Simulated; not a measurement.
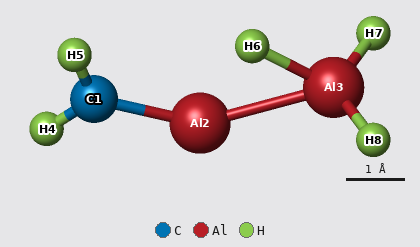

Fig. 1: The structure as given in the input (ball-and-stick view, seen at a tilt; atoms are numbered from 1 in the order of the input). Sticks mark near contacts. Bond lengths as drawn: Al–Al 2.48 Å, Al–C 1.93 Å, Al–H 1.58 to 1.71 Å and C–H 1.09 Å.

Single-point calculation of CH5Al2

The run: single-point calculation of CH5Al2, multiplicity 2. Method and program: UHF-CCSD(T), frozen core/def2-TZVPP.

The geometry comes from this level: PBE0-D4/def2-TZVP.

Input
```yaml
crystal:
  periodic: [false, false, false]
  atoms:
    - {symbol: C, position_ang: [-0.647129, 1.401467, -0.182184]}
    - {symbol: Al, position_ang: [0.266509, -0.294360, -0.335415]}
    - {symbol: Al, position_ang: [1.355353, -2.105586, 0.959397]}
    - {symbol: H, position_ang: [-1.002176, 1.965868, -1.043613]}
    - {symbol: H, position_ang: [-0.872543, 1.903983, 0.757082]}
    - {symbol: H, position_ang: [0.625856, -0.692163, 1.594396]}
    - {symbol: H, position_ang: [2.933468, -2.006740, 1.027895]}
    - {symbol: H, position_ang: [0.446018, -3.375819, 1.212846]}
basis:
  gaussian: {orbitals: def2-TZVPP}
magnetization: {spin_polarized: true, initial_magnetization: 1}
correlation: {method: ccsd_t}
scf: {omitted_lower_state_checks: [cluster_reference]}
```

Run as:
```bash
dft run in.yaml --threads 2 --pin off --events-out ev --progress --plain --max-ram 4352MiB
```

Output
```
Functional definition: HF
  name "HF"
  cite "Fock, Z. Phys. 61, 126 (1930) doi:10.1007/BF01340294"
  parent pbe
  exchange = exact_x
  correlation = 0
these checks for a lower state are left out or cut short: cluster_reference
1072 factors; integrals over basis functions are off by at most 1.7e-3 eV
mean field evaluation 1: about -14265.8539 eV, gradient 2.9e1 eV
mean field evaluation 2: about -14265.8576 eV, gradient 2.9e1 eV
mean field evaluation 4: about -14271.5680 eV, gradient 3.7e0 eV
mean field evaluation 8: about -14271.8709 eV, gradient 6.5e-1 eV
mean field evaluation 16: about -14273.9020 eV, gradient 6.6e-2 eV
mean field evaluation 32: about -14273.7028 eV, gradient 1.5e0 eV
mean field evaluation 64: about -14273.8972 eV, gradient 2.3e-1 eV
mean field evaluation 96: about -14271.8158 eV, gradient 3.0e-4 eV
mean field evaluation 128: about -14272.6118 eV, gradient 2.3e0 eV
mean field -14273.90215488 eV, -524.5562289933 hartree, gradient 3.3e-6 eV, S^2 0.773472; 11 other end points of the search recorded, 0 dependent functions left out
11 core orbitals not correlated: weight in the atoms' cores, before any rotation towards them, 1.000 or more for the frozen orbitals, at most 0.000 for the correlated occupied ones
reference -14273.90215488 eV, -524.5562289933 hartree; 8, 7 occupied and 166, 167 virtual orbitals, 1072 factors
second order -8.33216549 eV of doubles, -0.00000000 eV of singles
cycle   1  -9.29224100 eV  change   -9.6e-1 eV  update   8.3e-2
cycle   2  -9.68248684 eV  change   -3.9e-1 eV  update   3.2e-2
cycle   3  -9.71512271 eV  change   -3.3e-2 eV  update   1.2e-2
cycle   4  -9.71332271 eV  change    1.8e-3 eV  update   6.0e-3
cycle   5  -9.71296992 eV  change    3.5e-4 eV  update   3.0e-3
cycle   6  -9.71316202 eV  change   -1.9e-4 eV  update   1.5e-3
cycle   7  -9.71367024 eV  change   -5.1e-4 eV  update   6.6e-4
cycle   8  -9.71393789 eV  change   -2.7e-4 eV  update   2.4e-4
cycle   9  -9.71389370 eV  change    4.4e-5 eV  update   1.0e-4
cycle  10  -9.71385742 eV  change    3.6e-5 eV  update   4.4e-5
cycle  11  -9.71386540 eV  change   -8.0e-6 eV  update   2.1e-5
cycle  12  -9.71386679 eV  change   -1.4e-6 eV  update   1.3e-5
```

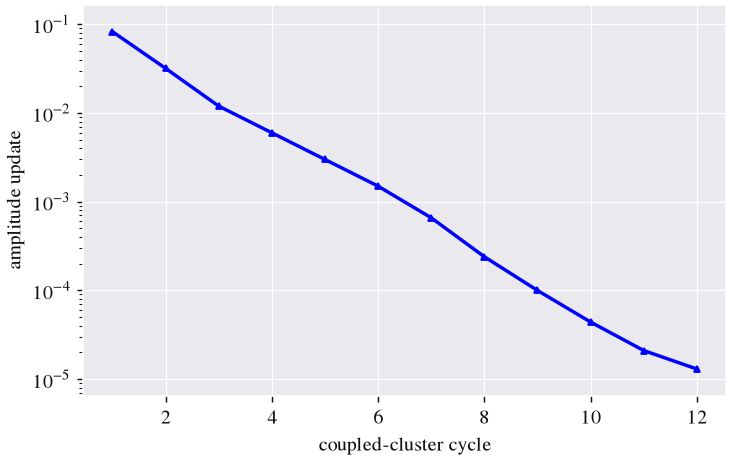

Fig. 2: Convergence of the coupled-cluster equations: amplitude update against the coupled-cluster cycle. The residual falls at every step.

```
perturbative correction -0.33298217 eV, -0.0122368691 hartree
Total energy: -14283.94900384 eV, -524.9254438827 hartree
Checks for a lower state left out: cluster_reference
```

Results in brief

- outcome: converged
- total energy: −14283.9490 eV
- mean-field energy: −14273.9022 eV
- CCSD correlation: −9.7139 eV
- (T) correction: −0.3330 eV
- T1 diagnostic: 0.016
- ⟨S²⟩: 0.773
- SCF solution under orbital rotations: stable
- hardware: 2 threads of Arm Neoverse V2, 23 GiB of memory available, shared host
- wall time: 7.4 min (CPU time 15 min)
- peak memory: 1.6 GiB
